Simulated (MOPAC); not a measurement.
**SeF6 (SMILES F[Se](F)(F)(F)(F)F): a chain of runs**

Aim: a structure relaxation (singlet SeF6, PM6), then the harmonic vibrations (singlet SeF6, PM6), then energy and one-electron properties (singlet SeF6, PM6), then a single-point energy (doublet [SeF6]−, PM6), then a geometry optimisation (doublet [SeF6]−, PM6) of F6Se. 

The results are computed with MOPAC 23.2.5.

2 further runs of the same task are left out: 1 that didn't finish, 1 set aside as unsound or not needed.

**The experiment to reproduce.**

From CRC Handbook of Chemistry and Physics, for the gas at 298.15 K: heat of formation -267 kcal/mol.

The results are compared with them further down.

**1. The system as given**

SeF6 has 7 atoms, charge 0, and is taken as a singlet. SMILES: `F[Se](F)(F)(F)(F)F`. All atoms were displaced at random from a relaxed shape. The run starts from this shape.

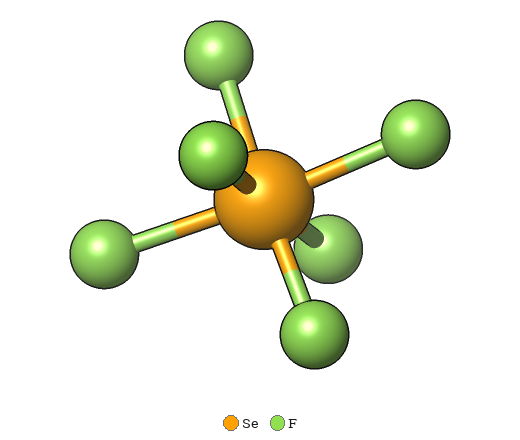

Viewed from a chosen angle; selenium orange, fluorine green.

**2. A structure relaxation at PM6 (run 1)**

File mol.mop:

```
pm6 gnorm=0.01 cycles=300 gradients aux(precision=9) threads=1
PM6 optimise

Se -0.004707 1 0.001799 1 0.004282 1
F 0.027367 1 -0.109179 1 1.625311 1
F 0.028945 1 0.002802 1 -1.739567 1
F 1.759539 1 -0.002380 1 0.000451 1
F -1.810133 1 0.016517 1 -0.132487 1
F -0.057304 1 1.609755 1 0.052437 1
F 0.140723 1 -1.749926 1 0.014108 1
```

The run is started by

```
$ mopac mol.mop
```

mol.out:

```text
MOPAC v23.2.5
PM6 CALCULATION RESULTS
[...]
 *  GNORM      - EXIT WHEN GRADIENT NORM DROPS BELOW 0.010
[...]
           Empirical Formula: Se F6  =     7 atoms
      MOLECULAR POINT GROUP   :   Ci
[...]
 CYCLE:     1 TIME:   0.004 TIME LEFT:  2.00D  GRAD.:   150.920 HEAT: -245.6414
[...]
 CYCLE:    49 TIME:   0.000 TIME LEFT:  2.00D  GRAD.:     0.007 HEAT: -256.5582
[...]
     SCF FIELD WAS ACHIEVED
[...]
          FINAL HEAT OF FORMATION =       -256.55821 KCAL/MOL =   -1073.43954 KJ/MOL
          COSMO AREA              =        116.08 SQUARE ANGSTROMS
          COSMO VOLUME            =        105.68 CUBIC ANGSTROMS
          GRADIENT NORM           =          0.00689          =       0.00260 PER ATOM
          IONIZATION POTENTIAL    =         12.231057 EV
          HOMO LUMO ENERGIES (EV) =        -12.231 -1.947
          NO. OF FILLED LEVELS    =         24
          MOLECULAR WEIGHT        =        192.9504         POINT GROUP:  Oh
[...]
                             CARTESIAN COORDINATES
   1   Se        0.009894779    -0.028456647    -0.021278612
   2    F       -0.023361710    -0.067755325     1.662364356
   3    F        0.039851075     0.011985925    -1.704960125
   4    F        1.693403665     0.016023276     0.012348289
   5    F       -1.673617328    -0.074206464    -0.052907256
   6    F       -0.034333440     1.654963491     0.016810528
   7    F        0.057426657    -1.711740890    -0.061293365
           Empirical Formula: Se F6  =     7 atoms
      MOLECULAR POINT GROUP   :   Oh
[...]
              NET ATOMIC CHARGES AND DIPOLE CONTRIBUTIONS
  ATOM NO.   TYPE          CHARGE      No. of ELECS.   s-Pop       p-Pop
    1         Se           2.811537        3.1885     1.11442     2.07404
    2          F          -0.468591        7.4686     1.97394     5.49465
    3          F          -0.468588        7.4686     1.97394     5.49465
    4          F          -0.468590        7.4686     1.97394     5.49465
    5          F          -0.468590        7.4686     1.97394     5.49465
    6          F          -0.468590        7.4686     1.97394     5.49465
    7          F          -0.468589        7.4686     1.97394     5.49465
 DIPOLE           X         Y         Z       TOTAL
 POINT-CHG.    -0.000    -0.000    -0.000     0.000
 HYBRID        -0.000    -0.000    -0.000     0.000
 SUM           -0.000    -0.000    -0.000     0.000
[...]
 * JOB ENDED NORMALLY *
[...]
```

Run time: 0.14 s. Hardware: 1 thread of Arm Neoverse N1, shared host.

The path in brief:

| step | energy from the first frame kept (eV) | largest force (eV/Å) |
| --- | --- | --- |
| 0 | 0.0000 | 4.8856 |
| 2 | -0.3849 | 1.3007 |
| 4 | -0.4566 | 0.2626 |
| 6 | -0.4650 | 0.3497 |
| 8 | -0.4721 | 0.0580 |
| 10 | -0.4728 | 0.0280 |
| 12 | -0.4731 | 0.0156 |
| 14 | -0.4731 | 0.0072 |
| 16 | -0.4732 | 0.0052 |
| 18 | -0.4732 | 0.0037 |
| 20 | -0.4732 | 0.0068 |
| 22 | -0.4733 | 0.0089 |
| 24 | -0.4733 | 0.0042 |
| 26 | -0.4734 | 0.0044 |
| 28 | -0.4734 | 0.0015 |
| 30 | -0.4734 | 0.0013 |
| 32 | -0.4734 | 0.0012 |
| 34 | -0.4734 | 0.0014 |
| 36 | -0.4734 | 0.0010 |
| 38 | -0.4734 | 0.0009 |
| 40 | -0.4734 | 0.0010 |
| 42 | -0.4734 | 0.0082 |
| 44 | -0.4734 | 0.0013 |
| 46 | -0.4734 | 0.0009 |
| 48 | -0.4734 | 0.0002 |

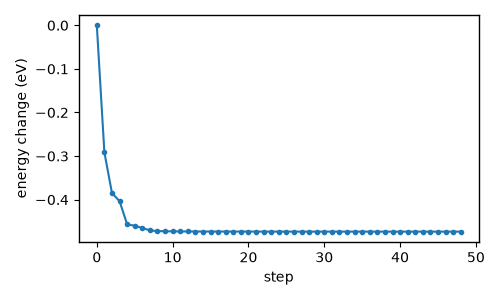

Energy along the run.

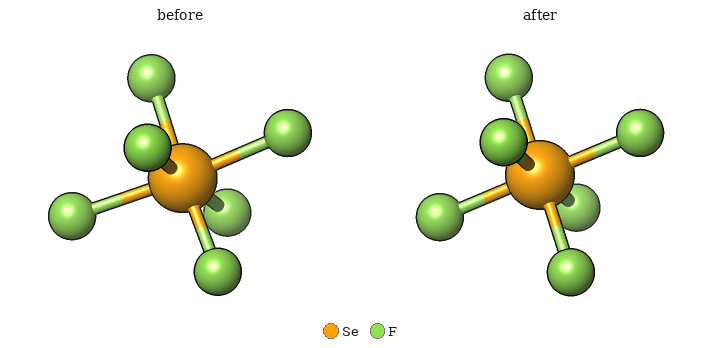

Before and after, at one scale.

After the run. Bond lengths: Se1–F2 1.684 Å, Se1–F3 1.684 Å, Se1–F4 1.684 Å, Se1–F5 1.684 Å, Se1–F6 1.684 Å, Se1–F7 1.684 Å. Some angles: F2–Se1–F3 179.9°, F2–Se1–F4 90.0°, F2–Se1–F5 89.9°, F2–Se1–F6 90.0°, F2–Se1–F7 90.1°, F3–Se1–F4 90.1°, F3–Se1–F5 90.0°, F3–Se1–F6 89.9°, F3–Se1–F7 90.0°, F4–Se1–F5 179.9°.

**3. Vibrational wavenumbers at PM6 (run 2)**

File run.mop:

```
pm6 thermo(250,350,50) force singlet aux(precision=6) threads=1
SeF6

Se     0.009895 1    -0.028457 1    -0.021279 1
F     -0.023362 1    -0.067755 1     1.662364 1
F      0.039851 1     0.011986 1    -1.704960 1
F      1.693404 1     0.016023 1     0.012348 1
F     -1.673617 1    -0.074206 1    -0.052907 1
F     -0.034333 1     1.654963 1     0.016811 1
F      0.057427 1    -1.711741 1    -0.061293 1
```

The run is started by

```
$ mopac run.mop
```

run.out:

```text
MOPAC v23.2.5
PM6 CALCULATION RESULTS
[...]
           Empirical Formula: Se F6  =     7 atoms
      MOLECULAR POINT GROUP   :   Oh
[...]
 DIPOLE           X         Y         Z       TOTAL
 POINT-CHG.    -0.000    -0.000     0.000     0.000
 HYBRID        -0.000     0.000     0.000     0.000
 SUM           -0.000    -0.000     0.000     0.000
          GRADIENT NORM =   0.00683
[...]
          ZERO POINT ENERGY       7.383 KCAL/MOL
[...]
 FREQUENCY            27.66         Se1 -- F 7         +24.9% (224.5%)      0.0%
[...]
 FREQUENCY           177.76         Se1 -- F 6         +24.8% ( 34.9%)      0.0%
[...]
 FREQUENCY           219.05         Se1 -- F 7         +19.7% (105.0%)      0.2%
[...]
 FREQUENCY           574.84         Se1 -- F 6         +30.0% ( 55.4%)    100.0%
[...]
 FREQUENCY           595.61         Se1 -- F 2         +16.7% ( 39.9%)    100.0%
[...]
 FREQUENCY           715.29         Se1 -- F 5         +27.4% ( 67.3%)     91.4%
[...]
   TEMP. (K)   PARTITION FUNCTION   H.O.F.    ENTHALPY  HEAT CAPACITY ENTROPY
                                   KCAL/MOL   CAL/MOLE    CAL/K/MOL  CAL/K/MOL
 298.00  VIB.     0.1278D+05                  4302.8727    22.6065    33.2298
         ROT.     0.1007D+05                   888.2803     2.9808    21.2975
         INT.     0.1287D+09                  5191.1530    25.5873    54.5273
         TRA.     0.2591D+28                  1480.4672     4.9680    41.6750
         TOT.                     -256.558    6671.6202    30.5553    96.2022
 250.00  VIB.     0.3798D+04                  3257.6488    20.8735    29.4097
         ROT.     0.7738D+04                   745.2016     2.9808    20.7740
[...]
           FORCE CONSTANT IN CARTESIAN COORDINATES (Millidynes/A)
    ATOM   CHEMICAL       X               Y               Z
   NUMBER   SYMBOL  FORCE CONSTANT  FORCE CONSTANT  FORCE CONSTANT
      1      Se        8.892071        8.892071        8.892071
      2       F        3.791109        0.173416        0.173413
      3       F        3.791109        0.173416        0.173413
      4       F        0.173414        3.338093        0.626431
      5       F        0.173414        3.338093        0.626431
      6       F        0.173415        0.626429        3.338094
      7       F        0.173415        0.626429        3.338094
[...]
 * JOB ENDED NORMALLY *
[...]
```

Run time: 0.08 s. Hardware: 1 thread of Arm Neoverse N1, shared host.

**4. Energy and one-electron properties at PM6 (run 3)**

File run.mop:

```
charge=0 localize enpart pl 1scf pm6 aux(precision=9) threads=1
SeF6, PM6
F[Se](F)(F)(F)(F)F
Se     0.009895 +1    -0.028457 +1    -0.021279 +1
F     -0.023362 +1    -0.067755 +1     1.662364 +1
F      0.039851 +1     0.011986 +1    -1.704960 +1
F      1.693404 +1     0.016023 +1     0.012348 +1
F     -1.673617 +1    -0.074206 +1    -0.052907 +1
F     -0.034333 +1     1.654963 +1     0.016811 +1
F      0.057427 +1    -1.711741 +1    -0.061293 +1
```

The run is started by

```
$ mopac run.mop
```

run.out:

```text
MOPAC v23.2.5
PM6 CALCULATION RESULTS
[...]
           Empirical Formula: Se F6  =     7 atoms
      MOLECULAR POINT GROUP   :   Oh
[...]
     SCF FIELD WAS ACHIEVED
[...]
          FINAL HEAT OF FORMATION =       -256.55821 KCAL/MOL =   -1073.43954 KJ/MOL
          COSMO AREA              =        116.08 SQUARE ANGSTROMS
          COSMO VOLUME            =        105.68 CUBIC ANGSTROMS
          IONIZATION POTENTIAL    =         12.230973 EV
          HOMO LUMO ENERGIES (EV) =        -12.231 -1.947
          NO. OF FILLED LEVELS    =         24
          MOLECULAR WEIGHT        =        192.9504         POINT GROUP:  Oh
[...]
                             CARTESIAN COORDINATES
   1   Se        0.009895000    -0.028457000    -0.021279000
   2    F       -0.023362000    -0.067755000     1.662364000
   3    F        0.039851000     0.011986000    -1.704960000
   4    F        1.693404000     0.016023000     0.012348000
   5    F       -1.673617000    -0.074206000    -0.052907000
   6    F       -0.034333000     1.654963000     0.016811000
   7    F        0.057427000    -1.711741000    -0.061293000
           Empirical Formula: Se F6  =     7 atoms
      MOLECULAR POINT GROUP   :   Oh
[...]
              NET ATOMIC CHARGES AND DIPOLE CONTRIBUTIONS
  ATOM NO.   TYPE          CHARGE      No. of ELECS.   s-Pop       p-Pop
    1         Se           2.811529        3.1885     1.11442     2.07405
    2          F          -0.468590        7.4686     1.97394     5.49465
    3          F          -0.468587        7.4686     1.97394     5.49465
    4          F          -0.468589        7.4686     1.97394     5.49465
    5          F          -0.468588        7.4686     1.97394     5.49465
    6          F          -0.468589        7.4686     1.97394     5.49465
    7          F          -0.468587        7.4686     1.97394     5.49465
 DIPOLE           X         Y         Z       TOTAL
 POINT-CHG.    -0.000    -0.000    -0.000     0.000
 HYBRID        -0.000    -0.000    -0.000     0.000
 SUM           -0.000    -0.000    -0.000     0.000
[...]
 * JOB ENDED NORMALLY *
[...]
```

Wall time 0.04 s (1 thread of Arm Neoverse N1, shared host).

Atomic charges (e):

| atom | program's own |
| --- | --- |
| Se1 | +2.812 |
| F2 | -0.469 |
| F3 | -0.469 |
| F4 | -0.469 |
| F5 | -0.469 |
| F6 | -0.469 |
| F7 | -0.469 |

**5. The doublet anion: a single-point energy at PM6 (run 4)**

File calc.mop:

```
PM6 1SCF CHARGE=-1 DISP AUX(PRECISION=9) THREADS=1


Se 0.009895 1 -0.028457 1 -0.021279 1
F -0.023362 1 -0.067755 1 1.662364 1
F 0.039851 1 0.011986 1 -1.704960 1
F 1.693404 1 0.016023 1 0.012348 1
F -1.673617 1 -0.074206 1 -0.052907 1
F -0.034333 1 1.654963 1 0.016811 1
F 0.057427 1 -1.711741 1 -0.061293 1
```

The run is started by

```
$ mopac calc.mop
```

calc.out:

```text
MOPAC v23.2.5
PM6 CALCULATION RESULTS
[...]
           Empirical Formula: Se F6  =     7 atoms
      MOLECULAR POINT GROUP   :   Oh
[...]
     SCF FIELD WAS ACHIEVED
[...]
                              SUM =       -308.33184 KCAL/MOL = FINAL HEAT OF FORMATION
          TOTAL ENERGY            =      -2968.85996 EV
          ELECTRONIC ENERGY       =      -8222.65373 EV
          CORE-CORE REPULSION     =       5253.79376 EV
          COSMO AREA              =        116.08 SQUARE ANGSTROMS
          COSMO VOLUME            =        105.68 CUBIC ANGSTROMS
          IONIZATION POTENTIAL    =          2.524657 EV
          ALPHA SOMO LUMO (EV)    =         -2.525  5.912
          BETA  SOMO LUMO (EV)    =         -6.501  3.322
          NO. OF ALPHA ELECTRONS  =         25
          NO. OF BETA  ELECTRONS  =         24
          MOLECULAR WEIGHT        =        192.9504         POINT GROUP:  Oh
[...]
                             CARTESIAN COORDINATES
   1   Se        0.009895000    -0.028457000    -0.021279000
   2    F       -0.023362000    -0.067755000     1.662364000
   3    F        0.039851000     0.011986000    -1.704960000
   4    F        1.693404000     0.016023000     0.012348000
   5    F       -1.673617000    -0.074206000    -0.052907000
   6    F       -0.034333000     1.654963000     0.016811000
   7    F        0.057427000    -1.711741000    -0.061293000
           Empirical Formula: Se F6  =     7 atoms
      MOLECULAR POINT GROUP   :   Oh
[...]
              NET ATOMIC CHARGES AND DIPOLE CONTRIBUTIONS
  ATOM NO.   TYPE          CHARGE      No. of ELECS.   s-Pop       p-Pop
    1         Se           2.014935        3.9851     1.60988     2.37518
    2          F          -0.502488        7.5025     1.97392     5.52857
    3          F          -0.502490        7.5025     1.97392     5.52857
    4          F          -0.502490        7.5025     1.97392     5.52857
    5          F          -0.502489        7.5025     1.97392     5.52857
    6          F          -0.502489        7.5025     1.97392     5.52857
    7          F          -0.502489        7.5025     1.97392     5.52857
 DIPOLE           X         Y         Z       TOTAL
 POINT-CHG.    -0.000    -0.000    -0.000     0.000
 HYBRID        -0.000     0.000     0.000     0.000
 SUM           -0.000    -0.000    -0.000     0.000
[...]
                    (S**2)  =    0.752990
[...]
 * JOB ENDED NORMALLY *
[...]
```

Run time: 0.04 s. Hardware: 1 thread of Arm Neoverse N1, shared host.

**6. The doublet anion: a structure relaxation at PM6 (run 5)**

File run.mop:

```
PM6 CHARGE=-1 CYCLES=200 GNORM=0.01 EF AUX(PRECISION=9) THREADS=1
F6Se optimise

Se 0.009895 1 -0.028457 1 -0.021279 1
F -0.023362 1 -0.067755 1 1.662364 1
F 0.039851 1 0.011986 1 -1.704960 1
F 1.693404 1 0.016023 1 0.012348 1
F -1.673617 1 -0.074206 1 -0.052907 1
F -0.034333 1 1.654963 1 0.016811 1
F 0.057427 1 -1.711741 1 -0.061293 1
```

The run is started by

```
$ mopac run.mop
```

run.out:

```text
MOPAC v23.2.5
PM6 CALCULATION RESULTS
[...]
 *  GNORM      - EXIT WHEN GRADIENT NORM DROPS BELOW 0.010
[...]
           Empirical Formula: Se F6  =     7 atoms
      MOLECULAR POINT GROUP   :   Oh
[...]
 CYCLE:     1 TIME:   0.008 TIME LEFT:  2.00D  GRAD.:    92.168 HEAT: -308.3318
[...]
 CYCLE:    23 TIME:   0.004 TIME LEFT:  2.00D  GRAD.:     0.009 HEAT: -315.8759
[...]
     SCF FIELD WAS ACHIEVED
[...]
          FINAL HEAT OF FORMATION =       -315.87594 KCAL/MOL =   -1321.62492 KJ/MOL
          COSMO AREA              =        119.90 SQUARE ANGSTROMS
          COSMO VOLUME            =        110.18 CUBIC ANGSTROMS
          GRADIENT NORM           =          0.00948          =       0.00358 PER ATOM
          IONIZATION POTENTIAL    =          3.115621 EV
          ALPHA SOMO LUMO (EV)    =         -3.116  5.236
          BETA  SOMO LUMO (EV)    =         -6.445  2.593
          NO. OF ALPHA ELECTRONS  =         25
          NO. OF BETA  ELECTRONS  =         24
          MOLECULAR WEIGHT        =        192.9504         POINT GROUP:  Oh
[...]
                             CARTESIAN COORDINATES
   1   Se        0.009902278    -0.028451134    -0.020908398
   2    F       -0.024822224    -0.069389789     1.732460291
   3    F        0.040971058     0.013714277    -1.774151190
   4    F        1.763060721     0.017850292     0.013758633
   5    F       -1.743231535    -0.076217179    -0.054344109
   6    F       -0.036055398     1.724633631     0.017612044
   7    F        0.059432539    -1.781333192    -0.063728199
           Empirical Formula: Se F6  =     7 atoms
      MOLECULAR POINT GROUP   :   Oh
[...]
              NET ATOMIC CHARGES AND DIPOLE CONTRIBUTIONS
  ATOM NO.   TYPE          CHARGE      No. of ELECS.   s-Pop       p-Pop
    1         Se           1.934275        4.0657     1.64695     2.41877
    2          F          -0.489130        7.4891     1.97975     5.50938
    3          F          -0.488962        7.4890     1.97973     5.50923
    4          F          -0.489050        7.4891     1.97974     5.50931
    5          F          -0.489043        7.4890     1.97974     5.50930
    6          F          -0.489048        7.4890     1.97974     5.50931
    7          F          -0.489042        7.4890     1.97974     5.50930
 DIPOLE           X         Y         Z       TOTAL
 POINT-CHG.     0.000     0.000     0.004     0.004
 HYBRID        -0.000    -0.000    -0.001     0.001
 SUM            0.000     0.000     0.003     0.003
[...]
                    (S**2)  =    0.752425
[...]
 * JOB ENDED NORMALLY *
[...]
```

It took 0.12 s on 1 thread of Arm Neoverse N1, shared host.

Steps, from the record of the run:

| step | energy from the first frame kept (eV) | largest force (eV/Å) |
| --- | --- | --- |
| 0 | 0.0000 | 1.6317 |
| 1 | -0.2535 | 0.8913 |
| 2 | -0.3203 | 0.2947 |
| 3 | -0.3261 | 0.1309 |
| 4 | -0.3269 | 0.1357 |
| 5 | -0.3271 | 0.0350 |
| 6 | -0.3271 | 0.0099 |
| 7 | -0.3271 | 0.0099 |
| 8 | -0.3271 | 0.0067 |
| 9 | -0.3271 | 0.0021 |
| 10 | -0.3271 | 0.0019 |
| 11 | -0.3271 | 0.0014 |
| 12 | -0.3271 | 0.0004 |
| 13 | -0.3271 | 0.0003 |
| 14 | -0.3271 | 0.0003 |
| 15 | -0.3271 | 0.0006 |
| 16 | -0.3271 | 0.0003 |
| 17 | -0.3271 | 0.0002 |
| 18 | -0.3271 | 0.0004 |
| 19 | -0.3271 | 0.0003 |
| 20 | -0.3271 | 0.0003 |
| 21 | -0.3271 | 0.0005 |
| 22 | -0.3271 | 0.0002 |

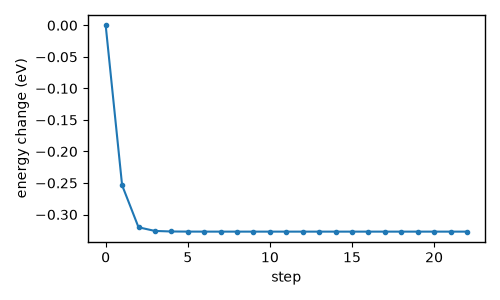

Energy along the run.

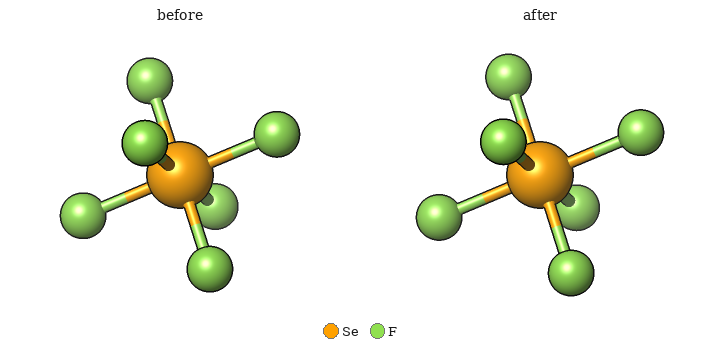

Before and after, at one scale.

After the run. Bond lengths: Se1–F2 1.754 Å, Se1–F3 1.754 Å, Se1–F4 1.754 Å, Se1–F5 1.754 Å, Se1–F6 1.754 Å, Se1–F7 1.754 Å. Some angles: F2–Se1–F3 179.9°, F2–Se1–F4 90.0°, F2–Se1–F5 89.9°, F2–Se1–F6 90.0°, F2–Se1–F7 90.1°, F3–Se1–F4 90.1°, F3–Se1–F5 90.0°, F3–Se1–F6 89.9°, F3–Se1–F7 89.9°, F4–Se1–F5 179.9°.

**7. Summary of results**

| quantity | value |
| --- | --- |
| run 1, PM6: dipole moment | 0.00 D |
| run 1, PM6: HOMO energy | -12.23 eV |
| run 1, PM6: LUMO energy | -1.95 eV |
| run 1, PM6: HOMO–LUMO gap | 10.28 eV |
| run 1, PM6: heat of formation | -256.6 kcal/mol |
| doublet anion, run 4: total energy | -109.10359 Eh |
| doublet anion, run 4: HOMO energy (over α and β) | -2.52 eV |
| doublet anion, run 4: LUMO energy (over α and β) | 3.32 eV |
| doublet anion, run 4: heat of formation | -308.3 kcal/mol |
| doublet anion, run 4: ⟨S²⟩ | 0.753 |
| doublet anion, run 5: HOMO energy (over α and β) | -3.12 eV |
| doublet anion, run 5: LUMO energy (over α and β) | 2.59 eV |
| doublet anion, run 5: heat of formation | -315.9 kcal/mol |
| doublet anion, run 5: ⟨S²⟩ | 0.752 |
| vertical electron affinity (to the doublet anion) | 2.245 eV |
| adiabatic electron affinity (to the doublet anion, no zero-point term) | 2.572 eV |

What this shows: At fixed nuclei the extra electron is bound by 2.25 eV (52 kcal/mol). A minimal valence basis can't be trusted even for the sign of an electron affinity. The adiabatic electron affinity (to the doublet anion, no zero-point term) is 2.57 eV (59 kcal/mol). The optimisation (run 1, PM6) took 48 steps and changed the energy by -0.473 eV. The measured heat of formation at 298 K is -267.0 kcal/mol (CRC Handbook of Chemistry and Physics); the method is off by +10.4 kcal/mol. The optimisation (doublet anion, run 5) took 22 steps and changed the energy by -0.327 eV.
